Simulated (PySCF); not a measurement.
## Run report: SiH₂BrCl, excited-state calculation

System: SiH₂BrCl.
Method: TDA (r2SCAN)/3-21G, RKS (PySCF 2.14.0).

The geometry comes from this level: PBE0-D4/def2-TZVP.

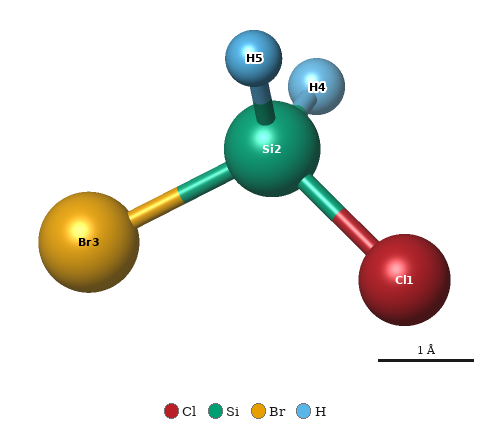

Fig. 1: The structure (ball-and-stick view, seen at a tilt; atoms are numbered from 1 in the order of the input). Bond lengths as drawn: Br–Si 2.21 Å, Cl–Si 2.04 Å and H–Si 1.48 Å.

### The input (job.py)
```python
from pyscf import gto, dft, tdscf

system = gto.Mole()
system.atom = '''
Cl  -0.904200  -0.544800   1.665700
Si   0.152700  -0.085700  -0.018800
Br  -0.989600   1.311700  -1.287400
H    0.379800  -1.327700  -0.782900
H    1.411100   0.572900   0.382100
'''
system.basis = '3-21g'
system.spin = 0
system.verbose = 4
system.max_memory = 1860
system.build()

ks = dft.RKS(system)
ks.xc = 'r2scan'
ks.grids.level = 4
ks.conv_tol = 1e-10
ks.kernel()
if not ks.converged:
    ks = ks.newton().run(ks.mo_coeff, ks.mo_occ)

etot = ks.e_tot
print('E(%s) = %.9f' % ('R2SCAN', etot))

td = tdscf.TDA(ks)
td.nstates = 3
td.kernel()
td.analyze()
roots = td.e * 27.211386
osc = td.oscillator_strength()
print('state   eV      nm      f')
for i, (w, f) in enumerate(zip(roots, osc), 1):
    print('%3d %9.4f %8.1f %9.5f' % (i, w, 1239.842 / w, f))
```

Launched with:
```bash
OMP_NUM_THREADS=1 python job.py
```

### Log
```
PySCF version 2.14.0

[INPUT] num. atoms = 5
[INPUT] num. electrons = 68
[INPUT] charge = 0
[INPUT] spin (= nelec alpha-beta = 2S) = 0
[INPUT] symmetry False subgroup None
[INPUT] Mole.unit = angstrom
[INPUT] Symbol           X                Y                Z      unit          X                Y                Z       unit  Magmom
[INPUT]  1 Cl    -0.904200000000  -0.544800000000   1.665700000000 AA   -1.708690361832  -1.029522792663   3.147716805688 Bohr   0.0
[INPUT]  2 Si     0.152700000000  -0.085700000000  -0.018800000000 AA    0.288561179221  -0.161949528875  -0.035526851142 Bohr   0.0
[INPUT]  3 Br    -0.989600000000   1.311700000000  -1.287400000000 AA   -1.870072972870   2.478753757592  -2.432833412765 Bohr   0.0
[INPUT]  4 H      0.379800000000  -1.327700000000  -0.782900000000 AA    0.717717982110  -2.508989375585  -1.479466582922 Bohr   0.0
[INPUT]  5 H      1.411100000000   0.572900000000   0.382100000000 AA    2.666592534374   1.082624096763   0.722064352196 Bohr   0.0

nuclear repulsion = 298.281727941265
number of shells = 28
number of NR pGTOs = 114
number of NR cGTOs = 52
basis = 3-21g
ecp = {}

******** <class 'pyscf.dft.rks.RKS'> ********
method = RKS
initial guess = minao
damping factor = 0
level_shift factor = 0
DIIS = <class 'pyscf.scf.diis.CDIIS'>
diis_start_cycle = 1
diis_space = 8
diis_damp = 0
SCF conv_tol = 1e-10
SCF conv_tol_grad = None
SCF max_cycles = 50
direct_scf = True
direct_scf_tol = 1e-13
XC library pyscf.dft.libxc version 7.0.0
    S. Lehtola, C. Steigemann, M. J.T. Oliveira, and M. A.L. Marques.,  SoftwareX 7, 1–5 (2018)
XC functionals = r2scan
    J. W. Furness, A. D. Kaplan, J. Ning, J. P. Perdew, and J. Sun.,  J. Phys. Chem. Lett. 11, 8208-8215 (2020)
    J. W. Furness, A. D. Kaplan, J. Ning, J. P. Perdew, and J. Sun.,  J. Phys. Chem. Lett. 11, 9248-9248 (2020)
    J. W. Furness, A. D. Kaplan, J. Ning, J. P. Perdew, and J. Sun.,  J. Phys. Chem. Lett. 11, 8208-8215 (2020)
    J. W. Furness, A. D. Kaplan, J. Ning, J. P. Perdew, and J. Sun.,  J. Phys. Chem. Lett. 11, 9248-9248 (2020)
radial grids:
    Treutler-Ahlrichs [JCP 102, 346 (1995); DOI:10.1063/1.469408] (M4) radial grids

becke partition: Becke, JCP 88, 2547 (1988); DOI:10.1063/1.454033
pruning grids: <function nwchem_prune>
grids dens level: 4
symmetrized grids: False
atomic radii adjust function: <function treutler_atomic_radii_adjust>
small_rho_cutoff = 0
Set gradient conv threshold to 1e-05
Initial guess from minao.
tot grids = 119216
init E= -3305.82337977318
  HOMO = -0.336539069210182  LUMO = -0.0503055784199407  gap/eV = 7.78881
cycle= 1 E= -3308.70667434356  delta_E= -2.88  |g|= 0.343  |ddm|= 2.07
  HOMO = -0.252386763062499  LUMO = -0.0502877799458017  gap/eV = 5.49939
cycle= 2 E= -3308.67074772522  delta_E= 0.0359  |g|= 0.471  |ddm|= 1.37
  HOMO = -0.28298081271657  LUMO = -0.0373773857504465  gap/eV = 6.68321
cycle= 3 E= -3308.7509611332  delta_E= -0.0802  |g|= 0.0139  |ddm|= 0.833
  HOMO = -0.281993703846642  LUMO = -0.038136694896687  gap/eV = 6.63569
cycle= 4 E= -3308.75106205646  delta_E= -0.000101  |g|= 0.00579  |ddm|= 0.0542
  HOMO = -0.283163941929096  LUMO = -0.0385910991058425  gap/eV = 6.65517
cycle= 5 E= -3308.75107573673  delta_E= -1.37e-05  |g|= 0.00177  |ddm|= 0.0142
  HOMO = -0.282922903467472  LUMO = -0.0385069668742755  gap/eV = 6.65090
cycle= 6 E= -3308.75107677127  delta_E= -1.03e-06  |g|= 0.00047  |ddm|= 0.00372
  HOMO = -0.282916937641771  LUMO = -0.0384433604408421  gap/eV = 6.65246
cycle= 7 E= -3308.75107685224  delta_E= -8.1e-08  |g|= 3.57e-05  |ddm|= 0.000825
  HOMO = -0.282927086920314  LUMO = -0.0384501270444089  gap/eV = 6.65256
cycle= 8 E= -3308.75107685272  delta_E= -4.74e-10  |g|= 4.24e-06  |ddm|= 7.97e-05
  HOMO = -0.282926250810113  LUMO = -0.0384498870831711  gap/eV = 6.65254
cycle= 9 E= -3308.75107685272  delta_E= -3.64e-12  |g|= 3.71e-07  |ddm|= 1.1e-05
  HOMO = -0.282926341887802  LUMO = -0.0384499789158346  gap/eV = 6.65254
Extra cycle  E= -3308.75107685272  delta_E= 1.82e-12  |g|= 4.57e-07  |ddm|= 1.54e-06
converged SCF energy = -3308.75107685272
E(R2SCAN) = -3308.751076853

******** <class 'pyscf.tdscf.rks.TDA'> for <class 'pyscf.dft.rks.RKS'> ********
nstates = 3 singlet
deg_eia_thresh = 1.000e-03
wfnsym = None
conv_tol = 1e-05
eigh lindep = 1e-12
eigh level_shift = 0
eigh max_cycle = 100

Excitation energies (eV)
[6.77335704 7.1073629  7.11794742]

** Singlet excitation energies and oscillator strengths **
      34 -> 35       -0.69290
      34 -> 36       -0.13514
      34 -> 35       -0.13310
      34 -> 36        0.69224
      31 -> 35       -0.11072
      33 -> 35       -0.67030
      33 -> 36        0.17224

** Transition electric dipole moments (AU) **
state          X           Y           Z        Dip. S.      Osc.
  1        -0.0741     -0.1365     -0.0837      0.0311      0.0052
  2        -0.0408     -0.0761     -0.0482      0.0098      0.0017
  3        -0.1605     -0.0996      0.3035      0.1278      0.0223

** Transition velocity dipole moments (imaginary part, AU) **
state          X           Y           Z        Dip. S.      Osc.
  1        -0.0194     -0.0358     -0.0219      0.0021      0.0057
  2        -0.0240     -0.0449     -0.0278      0.0034      0.0086
  3        -0.0681     -0.0009      0.0613      0.0084      0.0214

** Transition magnetic dipole moments (imaginary part, AU) **
state          X           Y           Z
  1        -0.0792      0.2584     -0.3515
  2         0.4943     -0.2784      0.0163
  3         0.0244      0.0396      0.0251
state   eV      nm      f
  1    6.7734    183.0   0.00516
  2    7.1074    174.4   0.00170
  3    7.1179    174.2   0.02229
```

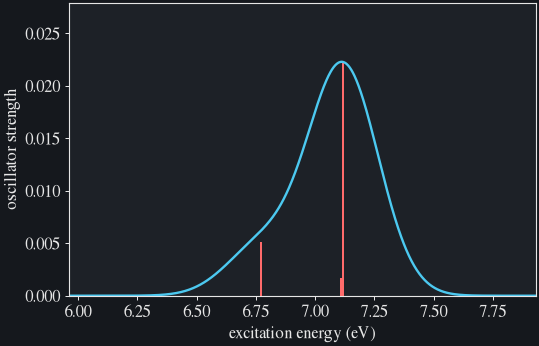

Fig. 2: Computed excitations as sticks (degenerate states added up, dark ones marked on the axis), with a Gaussian envelope of 0.35 eV full width at half maximum, scaled to the tallest. Of the 3 states the lowest lies at 6.77 eV (f = 0.005); the strongest line is at 7.12 eV, or 174 nm (f = 0.022).

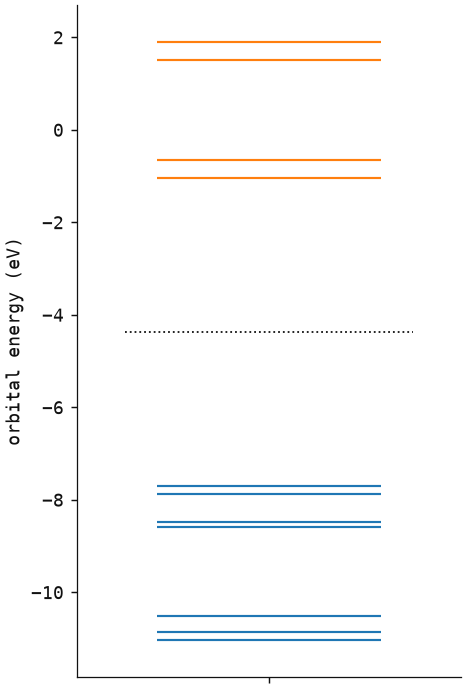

Fig. 3: Orbital energies near the frontier; the dotted line parts filled from empty levels, and levels within 0.02 eV of each other stand side by side. Highest filled −7.70 eV, lowest empty −1.05 eV, 6.65 eV apart.

### Key numbers

- outcome: converged
- total energy: −3308.751077 hartree
- basis functions: 52
- HOMO: −7.70 eV
- LUMO: −1.05 eV
- dipole moment: 2.00 D
- lowest excitation: 6.77 eV
- hardware: 1 thread of Arm Neoverse V1, 24 GiB of memory available, shared host
- wall time: 52 s
- peak memory: 0.48 GiB
